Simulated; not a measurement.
# Charge states of N_O in Al₂O₃

N on an O site (N_O) in Al₂O₃ (R3̄c), in a supercell of 80 atoms. The total energies were computed with PBEsol. Formation energies are given with chemical potentials of the pure elements. For O that is the O-rich limit. Other conditions shift all charge states alike, by an amount that depends on the compounds of N too. Each straight piece belongs to one charge state, whose charge is the slope; dots mark the transition levels.

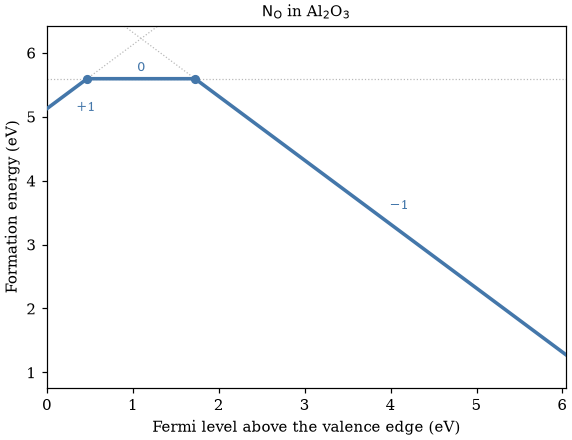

As the Fermi level rises through the gap, the lowest state goes +1 → 0 → −1. The transition levels are ε(+1/0) = 0.47 eV and ε(0/−1) = 1.72 eV above the valence edge.

Charge states from +1 to −1 were run. Charged states carry corrections for the periodic images and the potential's zero, of up to 0.23 eV. PBEsol gives a gap of 6.04 eV, probably less than the measured one, and it can misplace deep levels by an eV or more. N is taken from the pure element. If one of its compounds is more stable under these conditions, the defect costs more, by the same amount in every charge state.

Measured cost of this study's runs, whether or not they are used above, all on 4 threads of Intel Xeon Platinum 8223CL at 3.00GHz (Skylake/Cascade Lake), shared host:

| run | level | formula | atoms | charge | k-mesh | cutoff | runs | wall time |
| --- | --- | --- | --- | --- | --- | --- | --- | --- |
| relaxation of atoms | PBEsol | Al32NO47 | 80 | -1 | 1×1×1 | 420 eV | 1 | 30 s |
| relaxation of atoms | PBEsol, spin-polarised | Al32NO47 | 80 | 0 | 1×1×1 | 420 eV | 1 | 57 s |
| relaxation of atoms | PBEsol | Al32NO47 | 80 | +1 | 1×1×1 | 420 eV | 1 | 2.1 min |
| relaxation of atoms | PBEsol, spin-polarised | Al32NO47 | 80 | +1 | 1×1×1 | 420 eV | 1 | 90 s |
| relaxation of atoms and bands | PBEsol | Al2O3 | 10 | 0 | 2×2×2 | 420 eV | 1 | 2.7 s |
| SCF, from a saved state | PBEsol | Al32NO47 | 80 | -1 | 2×2×2 | 420 eV | 1 | 44 s |
| SCF, from a saved state | PBEsol, spin-polarised | Al32NO47 | 80 | 0 | 2×2×2 | 420 eV | 3 | 84 s to 1.8 min each |
| SCF and fields at the nuclei, from a saved state | PBEsol, spin-polarised | Al32NO47 | 80 | 0 | 2×2×2 | 420 eV | 1 | 92 s |
| SCF, from a saved state | PBEsol | Al32NO47 | 80 | +1 | 2×2×2 | 420 eV | 1 | 41 s |
| SCF and fields at the nuclei, from a saved state | PBEsol, spin-polarised | Al32NO47 | 80 | +1 | 2×2×2 | 420 eV | 1 | 92 s |
| SCF and bands | PBEsol | Al2O3 | 10 | 0 | 4×4×4 | 420 eV | 1 | 2.7 s |
| place-levels (post-processing) | PBEsol | Al32NO47 | 80 | 0 | – | – | 1 | 0.61 s |

Each time is that of one step. Some steps read the files of earlier runs, which need not all be listed here.
